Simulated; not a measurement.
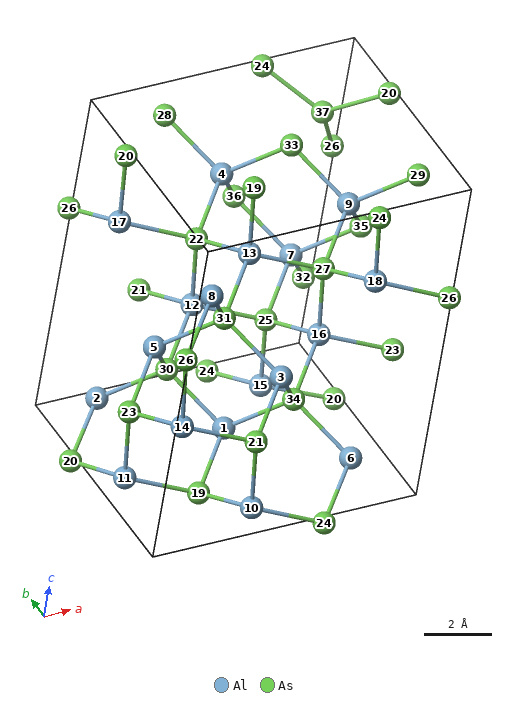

*The structure as given in the input (ball-and-stick view of the cell of the calculation, seen at an oblique angle; atoms are numbered from 1 in the order of the input). An atom can appear more than once, as a periodic image.*

Near neighbours in the periodic cell (some may lie outside the picture): Al has 4 As at 2.44 to 2.52 Å; Al has 5 As at 2.27 to 2.56 Å; As has 4 Al at 2.45 to 2.56 Å; As has 4 Al at 2.42 to 2.52 Å and 1 As at 2.32 to 2.46 Å; As has 3 Al at 2.27 to 2.44 Å and 3 As at 2.32 to 2.46 Å.

**Geometry relaxation, with input and output: Al18As19 (part 1 of 4)**

Al18As19 (defect cell, 37 atoms in the cell), computed with DFT PBE, scalar-relativistic, plane waves, PAW, spin-polarised.

The structure derives from a Materials Project entry. It belongs to a series of runs on one base structure; here: As interstitial, charge +0, atoms relaxed at the host's cell. Figures and captions count atoms from 1; the log counts them from 0 in places.

The input
```yaml
crystal:
  lattice:
    - [0.0, -7.0003498325, -6.6411715134]
    - [-6.0624807904, 3.5001749163, -6.6411715134]
    - [6.0624807904, 3.5001749163, -6.6411715134]
  atoms:
    - { symbol: Al, position: [0.4442127377, 0.4442127377, 0.1108794043] }
    - { symbol: Al, position: [0.1108794043, 0.777546071, 0.1108794043] }
    - { symbol: Al, position: [0.4442127377, 0.1108794043, 0.4442127377] }
    - { symbol: Al, position: [0.4442127377, 0.777546071, 0.777546071] }
    - { symbol: Al, position: [0.1108794043, 0.4442127377, 0.4442127377] }
    - { symbol: Al, position: [0.777546071, 0.1108794043, 0.1108794043] }
    - { symbol: Al, position: [0.777546071, 0.777546071, 0.4442127377] }
    - { symbol: Al, position: [0.1108794043, 0.1108794043, 0.777546071] }
    - { symbol: Al, position: [0.777546071, 0.4442127377, 0.777546071] }
    - { symbol: Al, position: [0.3886571821, 0.0553238488, 0.0553238488] }
    - { symbol: Al, position: [0.0553238488, 0.3886571821, 0.0553238488] }
    - { symbol: Al, position: [0.3886571821, 0.7219905154, 0.3886571821] }
    - { symbol: Al, position: [0.3886571821, 0.3886571821, 0.7219905154] }
    - { symbol: Al, position: [0.0553238488, 0.0553238488, 0.3886571821] }
    - { symbol: Al, position: [0.7212741939, 0.7254719012, 0.0545824011], spin: 0.143 }
    - { symbol: Al, position: [0.7219905154, 0.3886571821, 0.3886571821] }
    - { symbol: Al, position: [0.048007421, 0.7337252631, 0.7238799039], spin: 0.143 }
    - { symbol: Al, position: [0.7183673426, 0.0587063697, 0.7283135557], spin: 0.143 }
    - { symbol: As, position: [0.3193428179, 0.3193428179, 0.9860094846] }
    - { symbol: As, position: [0.9823736496, 0.6572422727, 0.9914793872], spin: 0.143 }
    - { symbol: As, position: [0.3193428179, 0.9860094846, 0.3193428179] }
    - { symbol: As, position: [0.3193428179, 0.6526761512, 0.6526761512] }
    - { symbol: As, position: [0.9860094846, 0.3193428179, 0.3193428179] }
    - { symbol: As, position: [0.6485798679, 0.9874497413, 0.985781296], spin: 0.143 }
    - { symbol: As, position: [0.6526761512, 0.6526761512, 0.3193428179] }
    - { symbol: As, position: [0.9861025424, 0.9925741962, 0.6521624168], spin: 0.143 }
    - { symbol: As, position: [0.6526761512, 0.3193428179, 0.6526761512] }
    - { symbol: As, position: [0.2637872623, 0.930453929, 0.930453929] }
    - { symbol: As, position: [0.930453929, 0.2637872623, 0.930453929] }
    - { symbol: As, position: [0.2637872623, 0.5971205957, 0.2637872623] }
    - { symbol: As, position: [0.2637872623, 0.2637872623, 0.5971205957] }
    - { symbol: As, position: [0.930453929, 0.930453929, 0.2637872623] }
    - { symbol: As, position: [0.5971205957, 0.5971205957, 0.930453929] }
    - { symbol: As, position: [0.5971205957, 0.2637872623, 0.2637872623] }
    - { symbol: As, position: [0.930453929, 0.5971205957, 0.5971205957] }
    - { symbol: As, position: [0.5971205957, 0.930453929, 0.5971205957] }
    - { symbol: As, position: [0.8527754174, 0.8698258092, 0.8508950175], spin: 0.143 }
  host:
    lattice:
      - [4.0416538602, 0.0, 0.0]
      - [-2.0208269301, 3.5001749163, 0.0]
      - [0.0, 0.0, 6.6411715134]
    atoms:
      - { symbol: Al, position: [0.3333333333, 0.6666666667, 0.0006951204] }
      - { symbol: Al, position: [0.6666666667, 0.3333333333, 0.5006951204] }
      - { symbol: As, position: [0.3333333333, 0.6666666667, 0.3753048796] }
      - { symbol: As, position: [0.6666666667, 0.3333333333, 0.8753048796] }
basis:
  ecutwfc: 420
  xc_grid: 2
kpoints:
  mp_grid: { grid: [2, 2, 2], shift: [0.5, 0.5, 0.5] }
hamiltonian:
  xc: pbe
scf:
  occupations: { method: gaussian, width: 0.01 }
output:
  forces: true
  stress: false
  eigenvalues: true
  populations: true
  charged_corrections:
    defect_position: [0.85714286, 0.85714286, 0.85714286]
    epsilon: [[11.2462, 0.0, 0.0], [0.0, 11.2462, 0.0], [0.0, 0.0, 12.0316]]
  write_density: true
  write_potential: true
  elf: true
  volumetric_format: npy
magnetization:
  spin_polarized: true
relax:
  adjacent_minimum: "off"
  f_tol: 0.025
  max_steps: 45
```

Machine: 4 threads of Intel Xeon @ 2.50GHz (Skylake/Cascade Lake), 32 GiB of memory available, shared host.

Run as:
```bash
dft run input.yaml --threads 4 --pin off --max-ram 10240MiB --backend cpu --events-out ev --progress --plain --runs-dir out
```

Log
```
Engine: dft, x86_64-unknown-linux-gnu
Pseudopotentials: kind: paw
Pseudopotential: Al, paw, valence charge 3, recommended cutoff 420 eV (normal), Al.paw
Pseudopotential: As, paw, valence charge 15, recommended cutoff 420 eV (normal), As.paw
Functional definition: PBE
  parameter kappa = 0.804
  parameter beta = 0.06672455060314922
  exchange = pbe_x(kappa = kappa, mu = beta*pi^2/3)
  correlation = pbe_c(beta = beta)
Crystal: 37 atoms, lattice volume = 845.544 Å³
Basis set: ecut = 420 eV, 16469 PW (Γ), exchange–correlation on 144×144×144 points (8 copies of the dense FFT grid, shifted against one another)
Bands: 208, of which v1, the nominal top of the filled ones, is band 170 counted from 1 (169 counted from 0)
Symmetry: 1 space group operations
Space group: P1 (ITA 1), of the structure as read, at distance tolerance 9.5e-5 Å
Magnetic group: BNS 1.1 (UNI 1), of the structure as read, at distance tolerance 9.5e-5 Å
k-points: 4 of 8 (time reversal used)
Non-local potential: Al, projectors of the file, l = 0: 2, l = 1: 2, l = 2: 1
Non-local potential: As, projectors of the file, l = 0: 2, l = 1: 2, l = 2: 3, l = 3: 1
PAW form: soft (Blöchl's): semilocal exchange-correlation on the pseudo side does not see the compensation charge
PAW one-centre angular grid: Al, 110 points (default); XC on 64 Gauss nodes
PAW one-centre angular grid: As, 590 points (default); XC on 64 Gauss nodes
Initial density: superposition of atomic densities (chi_scale 0.1, normalization cell)
Starting moments: Σ|m| = 1.001 μB on 7 of 37 sites
Initial wavefunctions: pseudopotential atomic-orbital guess
Functional: x = pbe(κ = 0.804, μ = 0.2195149727645171), c = pbe(β = 0.06672455060314922)
SCF iter   1: F=—  HF=-101956.633672 eV  |F-HF|=—  |Δ(HF+E_count)|=         —  Δρ=1.87e-2 (↑1.87e-2 ↓1.87e-2)  dr2=1.56e1  dr2_m=1.08e-1  M=0.000 μB ∫|m|=0.130 μB  β_m=0.30  ethr=3.10e-3  ⟨swp⟩=6.0  Hψ=6370  notcnv=0  defer=92
preconditioner: auto → Resta (q_TF=auto, 2.343 Å⁻¹)  ε∞=4.3  [insulator: Δε(μ)=0.067 eV  Ē_g=8.490 eV  σ=0.010 eV  W_gap=1.00  n_scr=196 (ndim 8)  ℏωp=15.5 eV  f_vac=0.000  D(μ)=0.00/eV (n_scr^D=0)  ε∞_Penn≈4.3]
spin=Collinear: Resta preconditioning applied to the charge; magnetization (m = ρ↑ − ρ↓) channel mixes plain (no charge-response kernel on spin).
SCF iter   2: F=—  HF=-101954.819053 eV  |F-HF|=—  |Δ(HF+E_count)|=    1.81e0  Δρ=1.39e-2 (↑1.39e-2 ↓1.39e-2)  dr2=8.15e0  dr2_m=5.34e-2  M=0.000 μB ∫|m|=0.102 μB  β_m=0.30  ethr=3.10e-3  ⟨swp⟩=2.0  Hψ=1932  notcnv=0  defer=198
SCF iter   3: F=—  HF=-101953.026644 eV  |F-HF|=—  |Δ(HF+E_count)|=    1.79e0  Δρ=3.84e-3 (↑3.79e-3 ↓3.84e-3)  dr2=3.66e-1  dr2_m=2.62e-2  M=0.000 μB ∫|m|=0.080 μB  β_m=0.30  ethr=2.40e-3  ⟨swp⟩=3.2  Hψ=2076  notcnv=0  defer=242
SCF iter   4: F=—  HF=-101953.021499 eV  |F-HF|=—  |Δ(HF+E_count)|=   5.14e-3  Δρ=2.02e-3 (↑1.79e-3 ↓2.02e-3)  dr2=6.47e-2  dr2_m=1.30e-2  M=0.000 μB ∫|m|=0.062 μB  β_m=0.30  ethr=1.08e-4  ⟨swp⟩=2.8  Hψ=3076  notcnv=0  defer=264
SCF iter   5: F=—  HF=-101953.051735 eV  |F-HF|=—  |Δ(HF+E_count)|=   3.02e-2  Δρ=1.22e-3 (↑1.04e-3 ↓1.22e-3)  dr2=1.84e-2  dr2_m=6.45e-3  M=0.000 μB ∫|m|=0.048 μB  β_m=0.30  ethr=1.91e-5  ⟨swp⟩=2.0  Hψ=1848  notcnv=0  defer=266
SCF iter   6: F=—  HF=-101953.064571 eV  |F-HF|=—  |Δ(HF+E_count)|=   1.28e-2  Δρ=7.48e-4 (↑7.48e-4 ↓6.76e-4)  dr2=2.66e-3  dr2_m=3.20e-3  M=0.000 μB ∫|m|=0.037 μB  β_m=0.30  ethr=5.43e-6  ⟨swp⟩=3.0  Hψ=2832  notcnv=0  defer=266
SCF iter   7: F=—  HF=-101953.067350 eV  |F-HF|=—  |Δ(HF+E_count)|=   2.78e-3  Δρ=4.78e-4 (↑4.78e-4 ↓4.58e-4)  dr2=4.67e-4  dr2_m=1.59e-3  M=0.000 μB ∫|m|=0.028 μB  β_m=0.30  ethr=7.85e-7  ⟨swp⟩=2.0  Hψ=2796  notcnv=0  defer=266
Mixer restart at iter 7: flushing history
spin-set hold released at iteration 7 (site moments contracting): the magnetisation degrees of freedom join the quasi-Newton model from the next iteration; the mixer history was flushed
SCF iter   8: F=—  HF=-101953.067743 eV  |F-HF|=—  |Δ(HF+E_count)|=   3.93e-4  Δρ=3.38e-4 (↑3.38e-4 ↓3.26e-4)  dr2=2.76e-4  dr2_m=7.93e-4  M=0.000 μB ∫|m|=0.022 μB  β_m=0.65  ethr=1.38e-7  ⟨swp⟩=1.6  Hψ=1597  notcnv=0  defer=266
SCF iter   9: F=—  HF=-101953.068402 eV  |F-HF|=—  |Δ(HF+E_count)|=   6.59e-4  Δρ=2.31e-5 (↑2.31e-5 ↓2.31e-5)  dr2=2.17e-5  dr2_m=1.28e-6  M=0.000 μB ∫|m|=0.004 μB  β_m=0.69  ethr=8.13e-8  ⟨swp⟩=2.0  Hψ=2002  notcnv=0  defer=266
SCF iter  10: F=—  HF=-101953.068440 eV  |F-HF|=—  |Δ(HF+E_count)|=   3.78e-5  Δρ=1.34e-5 (↑1.34e-5 ↓1.28e-5)  dr2=8.38e-6  dr2_m=3.36e-7  M=0.000 μB ∫|m|=0.002 μB  β_m=0.84  ethr=4.61e-9  ⟨swp⟩=18.1  Hψ=15655  notcnv=0
SCF iter  11: F=-101953.068460 eV  HF=-101953.068460 eV  |F-HF|=2.56e-7  |Δ(HF+E_count)|=   2.03e-5  Δρ=3.29e-6 (↑3.29e-6 ↓3.06e-6)  dr2=9.16e-7  dr2_m=1.80e-9  M=0.000 μB ∫|m|=0.000 μB  ethr=2.47e-9  ⟨swp⟩=11.4  Hψ=13135  notcnv=0
WARN: the starting moments were not kept: the SCF closed with an absolute magnetisation of 1.0e-4 μB, where they sum to 1.001 μB in size (7 sites). That is at most 0.1 of that sum. Measured as dr2_m measures the in/out step, that magnetisation stands 9.7e-11 eV from none, at or under the dr2_threshold of 1.6e-5 eV: it is no larger than a step whose dr2_m would equal this threshold. The system may hold no moment; this SCF shows only that its start led to no more than that. To try another start: raise the starting moments (crystal.atoms[].spin, magnetization.per_species, magnetization.initial_magnetization, or on a non-collinear deck that types none of these the spinor_matrix: blocks that start its atoms; where the total moment is fixed, keep their sum and leave initial_magnetization as it is; typed ones take the place of any that the run laid by itself, positive ones on a crystal's lanthanoids without a Hubbard term where scf.initial_density.shell_occupations: [] is typed) or, if the notice of its spin-set hold's release reads "site moments contracting" or "site moments show no strong build", lengthen the hold (scf.mixing.spin_hold: { on: { confirm: 4 } }). Each may lead to a state that holds a moment. A second SCF, from the converged charge density, with the starting moments and any scf.initial_density.shell_occupations laid on it anew, would have followed, and was not run: the deck does not ask for one (magnetization.retry_lost_moments is false, the default). To let it run, set magnetization.retry_lost_moments: true and run the deck again, where that key's refused combinations let it; where memory then withholds it, that run's warning says so.
SCF 1 converged in 11 iterations: F = -101953.068460 eV  dr2 = 9.16e-7
  greatest PAW one-centre occupation: 0.999 electrons in one spin orbital (limit 2), on the As atom at site 36 (counted from 0), in its partial waves of l = 2
relax step   1: F+E_penalty+E_count = -101953.06846008 eV  Δ(F+E_penalty+E_count) = +0.000e0 eV  max|allowed force component| = 3.448e0 eV/Å  Δτ_max = 0.0000 Å  (11 SCF iters, dr2 threshold 1.56e-5 eV, accepted)
Initial density: handed on by an earlier stage of this run
Starting moments: Σ|m| = 1.001 μB on 7 of 37 sites; this step starts from the density that it was given
Initial wavefunctions: those handed on with the density
iter 1 solved again at ethr=8.33e-5 eV; its pass at ethr=3.10e-3 eV (dr2=2.82e-1 eV) is discarded
SCF iter   1: F=—  HF=-101954.953176 eV  |F-HF|=—  |Δ(HF+E_count)|=         —  Δρ=3.00e-3 (↑2.60e-3 ↓3.00e-3)  dr2=2.84e-1  dr2_m=1.51e-2  M=0.000 μB ∫|m|=0.032 μB  β_m=0.30  ethr=8.33e-5  ⟨swp⟩=1.8  Hψ=5376  notcnv=0  defer=266
preconditioner: auto → Resta (q_TF=auto, 2.343 Å⁻¹)  ε∞=4.5  [insulator: Δε(μ)=0.184 eV  Ē_g=8.327 eV  σ=0.010 eV  W_gap=1.00  n_scr=196 (ndim 8)  ℏωp=15.6 eV  f_vac=0.017  D(μ)=0.00/eV (n_scr^D=0)  ε∞_Penn≈4.5]
spin=Collinear: Resta preconditioning applied to the charge; magnetization (m = ρ↑ − ρ↓) channel mixes plain (no charge-response kernel on spin).
SCF iter   2: F=—  HF=-101954.929847 eV  |F-HF|=—  |Δ(HF+E_count)|=   2.33e-2  Δρ=2.18e-3 (↑1.93e-3 ↓2.18e-3)  dr2=1.46e-1  dr2_m=7.65e-3  M=0.000 μB ∫|m|=0.025 μB  β_m=0.65  ethr=8.33e-5  ⟨swp⟩=2.0  Hψ=1446  notcnv=0  defer=266
SCF iter   3: F=—  HF=-101954.911370 eV  |F-HF|=—  |Δ(HF+E_count)|=   1.85e-2  Δρ=3.26e-4 (↑3.26e-4 ↓3.16e-4)  dr2=4.43e-3  dr2_m=2.09e-5  M=0.000 μB ∫|m|=0.005 μB  β_m=0.67  ethr=4.32e-5  ⟨swp⟩=3.0  Hψ=2056  notcnv=0  defer=266
SCF iter   4: F=—  HF=-101954.911426 eV  |F-HF|=—  |Δ(HF+E_count)|=   5.60e-5  Δρ=1.12e-4 (↑1.08e-4 ↓1.12e-4)  dr2=5.65e-4  dr2_m=6.76e-6  M=0.000 μB ∫|m|=0.001 μB  β_m=0.72  ethr=1.31e-6  ⟨swp⟩=2.1  Hψ=3061  notcnv=0  defer=266
SCF iter   5: F=—  HF=-101954.911556 eV  |F-HF|=—  |Δ(HF+E_count)|=   1.30e-4  Δρ=4.16e-5 (↑4.05e-5 ↓4.16e-5)  dr2=7.13e-5  dr2_m=9.12e-7  M=0.000 μB ∫|m|=0.000 μB  β_m=0.81  ethr=1.67e-7  ⟨swp⟩=2.0  Hψ=2754  notcnv=0  defer=266
SCF iter   6: F=-101954.911612 eV  HF=-101954.911606 eV  |F-HF|=5.53e-6  |Δ(HF+E_count)|=   4.96e-5  Δρ=1.13e-5 (↑1.13e-5 ↓1.11e-5)  dr2=5.70e-6  dr2_m=1.19e-8  M=0.000 μB ∫|m|=0.000 μB  ethr=2.10e-8  ⟨swp⟩=18.0  Hψ=15660  notcnv=0
the starting moments were not kept: the SCF closed with an absolute magnetisation of 8.9e-5 μB, where they sum to 1.001 μB in size (7 sites). That is at most 0.1 of that sum. Measured as dr2_m measures the in/out step, that magnetisation stands 4.1e-10 eV from none, at or under the dr2_threshold of 1.0e-4 eV: it is no larger than a step whose dr2_m would equal this threshold.
SCF 2 converged in 6 iterations: F = -101954.911612 eV  dr2 = 5.70e-6
[... from here on the iterations of each SCF are left out, up to the last one ...]
relax step   2: F+E_penalty+E_count = -101954.91161160 eV  Δ(F+E_penalty+E_count) = -1.843e0 eV  max|allowed force component| = 1.070e0 eV/Å  Δτ_max = 0.1992 Å  (6 SCF iters, dr2 threshold 1.00e-4 eV, accepted)
[... from here on the SCF iterations and repeated set-up lines of each step are left out, up to the last step ...]
SCF 3 converged in 6 iterations: F = -101955.287652 eV  dr2 = 2.62e-6
relax step   3: F+E_penalty+E_count = -101955.28765169 eV  Δ(F+E_penalty+E_count) = -3.760e-1 eV  max|allowed force component| = 4.238e-1 eV/Å  Δτ_max = 0.1953 Å  (6 SCF iters, dr2 threshold 7.15e-5 eV, accepted)
SCF 4 converged in 6 iterations: F = -101955.397053 eV  dr2 = 1.62e-6
relax step   4: F+E_penalty+E_count = -101955.39705319 eV  Δ(F+E_penalty+E_count) = -1.094e-1 eV  max|allowed force component| = 3.629e-1 eV/Å  Δτ_max = 0.1950 Å  (6 SCF iters, dr2 threshold 1.73e-5 eV, accepted)
SCF 5 converged in 6 iterations: F = -101955.487895 eV  dr2 = 4.04e-6
relax step   5: F+E_penalty+E_count = -101955.48789532 eV  Δ(F+E_penalty+E_count) = -9.084e-2 eV  max|allowed force component| = 2.061e-1 eV/Å  Δτ_max = 0.2000 Å  (6 SCF iters, dr2 threshold 2.07e-5 eV, accepted)
SCF 6 converged in 6 iterations: F = -101955.555456 eV  dr2 = 1.79e-6
relax step   6: F+E_penalty+E_count = -101955.55545647 eV  Δ(F+E_penalty+E_count) = -6.756e-2 eV  max|allowed force component| = 2.893e-1 eV/Å  Δτ_max = 0.1904 Å  (6 SCF iters, dr2 threshold 1.37e-5 eV, accepted)
SCF 7 converged in 12 iterations: F = -101955.643545 eV  dr2 = 7.02e-7
relax step   7: F+E_penalty+E_count = -101955.64354531 eV  Δ(F+E_penalty+E_count) = -8.809e-2 eV  max|allowed force component| = 7.926e-1 eV/Å  Δτ_max = 0.1949 Å  (12 SCF iters, dr2 threshold 2.70e-5 eV, accepted)
SCF 8 converged in 9 iterations: F = -101955.775370 eV  dr2 = 7.68e-9
relax step   8: F+E_penalty+E_count = -101955.77537028 eV  Δ(F+E_penalty+E_count) = -1.318e-1 eV  max|allowed force component| = 8.579e-1 eV/Å  Δτ_max = 0.1960 Å  (9 SCF iters, accepted)
SCF 9 converged in 9 iterations: F = -101955.957624 eV  dr2 = 1.75e-8
relax step   9: F+E_penalty+E_count = -101955.95762412 eV  Δ(F+E_penalty+E_count) = -1.823e-1 eV  max|allowed force component| = 4.852e-1 eV/Å  Δτ_max = 0.1942 Å  (9 SCF iters, accepted)
SCF 10 converged in 14 iterations: F = -101956.041356 eV  dr2 = 2.70e-10
relax step  10: F+E_penalty+E_count = -101956.04135557 eV  Δ(F+E_penalty+E_count) = -8.373e-2 eV  max|allowed force component| = 9.364e-2 eV/Å  Δτ_max = 0.2000 Å  (14 SCF iters, accepted)
SCF 11 converged in 7 iterations: F = -101956.045932 eV  dr2 = 1.99e-8
relax step  11: F+E_penalty+E_count = -101956.04593198 eV  Δ(F+E_penalty+E_count) = -4.576e-3 eV  max|allowed force component| = 1.121e-1 eV/Å  Δτ_max = 0.0487 Å  (7 SCF iters, accepted)
SCF 12 converged in 6 iterations: F = -101956.050133 eV  dr2 = 9.78e-8
relax step  12: F+E_penalty+E_count = -101956.05013271 eV  Δ(F+E_penalty+E_count) = -4.201e-3 eV  max|allowed force component| = 3.746e-2 eV/Å  Δτ_max = 0.0305 Å  (6 SCF iters, accepted)
SCF iter   1: F=—  HF=-101956.050575 eV  |F-HF|=—  |Δ(HF+E_count)|=         —  Δρ=1.39e-4 (↑1.39e-4 ↓1.36e-4)  dr2=5.89e-4  dr2_m=1.33e-5  M=-0.500 μB ∫|m|=0.542 μB  β_m=0.30  ethr=1.89e-6  ⟨swp⟩=3.0  Hψ=2670  notcnv=0  defer=266
preconditioner: auto → Resta (q_TF=auto, 2.343 Å⁻¹)  ε∞=4.5  [insulator: Δε(μ)=0.141 eV  Ē_g=8.317 eV  σ=0.010 eV  W_gap=1.00  n_scr=196 (ndim 8)  ℏωp=15.6 eV  f_vac=0.021  D(μ)=0.00/eV (n_scr^D=0)  ε∞_Penn≈4.5]
spin=Collinear: Resta preconditioning applied to the charge; magnetization (m = ρ↑ − ρ↓) channel mixes plain (no charge-response kernel on spin).
SCF iter   2: F=—  HF=-101956.050547 eV  |F-HF|=—  |Δ(HF+E_count)|=   2.84e-5  Δρ=1.04e-4 (↑1.04e-4 ↓1.01e-4)  dr2=3.20e-4  dr2_m=6.82e-6  M=-0.500 μB ∫|m|=0.541 μB  β_m=0.65  ethr=1.74e-7  ⟨swp⟩=1.0  Hψ=1920  notcnv=0  defer=266
SCF iter   3: F=—  HF=-101956.050513 eV  |F-HF|=—  |Δ(HF+E_count)|=   3.40e-5  Δρ=1.02e-5 (↑1.02e-5 ↓9.94e-6)  dr2=4.03e-6  dr2_m=2.30e-8  M=-0.500 μB ∫|m|=0.541 μB  β_m=0.73  ethr=9.43e-8  ⟨swp⟩=2.0  Hψ=1994  notcnv=0  defer=266
SCF iter   4: F=—  HF=-101956.050795 eV  |F-HF|=—  |Δ(HF+E_count)|=   2.82e-4  Δρ=3.41e-6 (↑3.41e-6 ↓3.27e-6)  dr2=4.76e-7  dr2_m=4.74e-9  M=-0.500 μB ∫|m|=0.541 μB  β_m=0.72  ethr=1.19e-9  ⟨swp⟩=2.0  Hψ=2754  notcnv=0  defer=266
iter 5 did not close the SCF: its close was put off for a magnetic moment that had not settled (scf_convergence_deferred on its scf_iter line)
SCF iter   5: F=-101956.050795 eV  HF=-101956.050795 eV  |F-HF|=4.09e-8  |Δ(HF+E_count)|=   9.78e-8  Δρ=1.34e-6 (↑1.34e-6 ↓1.33e-6)  dr2=7.68e-8  dr2_m=5.35e-10  M=-0.500 μB ∫|m|=0.541 μB  β_m=0.78  ethr=2.95e-11  ⟨swp⟩=13.4  Hψ=14717  notcnv=0
SCF iter   6: F=-101956.050795 eV  HF=-101956.050795 eV  |F-HF|=1.01e-8  |Δ(HF+E_count)|=   5.52e-8  Δρ=4.56e-7 (↑4.54e-7 ↓4.56e-7)  dr2=1.10e-8  dr2_m=1.89e-11  M=-0.500 μB ∫|m|=0.541 μB  ethr=2.27e-11  ⟨swp⟩=5.0  Hψ=8560  notcnv=0
SCF 13 converged in 6 iterations: F = -101956.050795 eV  dr2 = 1.10e-8
relax step  13: F+E_penalty+E_count = -101956.05079511 eV  Δ(F+E_penalty+E_count) = -6.624e-4 eV  max|allowed force component| = 1.422e-2 eV/Å  Δτ_max = 0.0112 Å  (6 SCF iters, accepted)
```

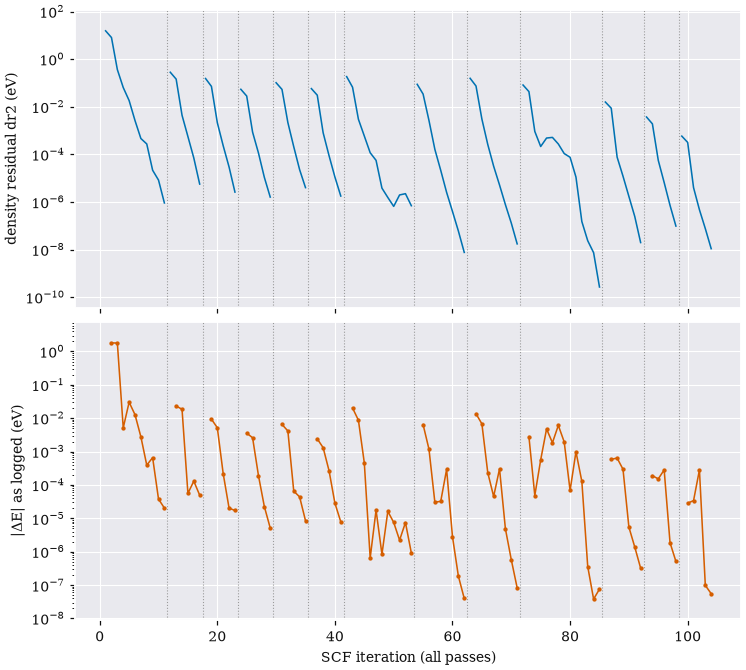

*Convergence of the self-consistent field: density residual dr2 and size of the energy change against the SCF iteration. The dotted lines part the SCF passes of the relaxation: geometry steps, rejected trials and re-solves on a re-selected basis.*

The 13 passes take 6 to 14 iterations each, 104 in all.

Timing: the PBE relaxation behind this (37 atoms in its input) needed 15 min of wall time on 4 threads of Intel Xeon Platinum 8259CL (Skylake/Cascade Lake). The machine was shared, so the time is rough. The program was a development build.
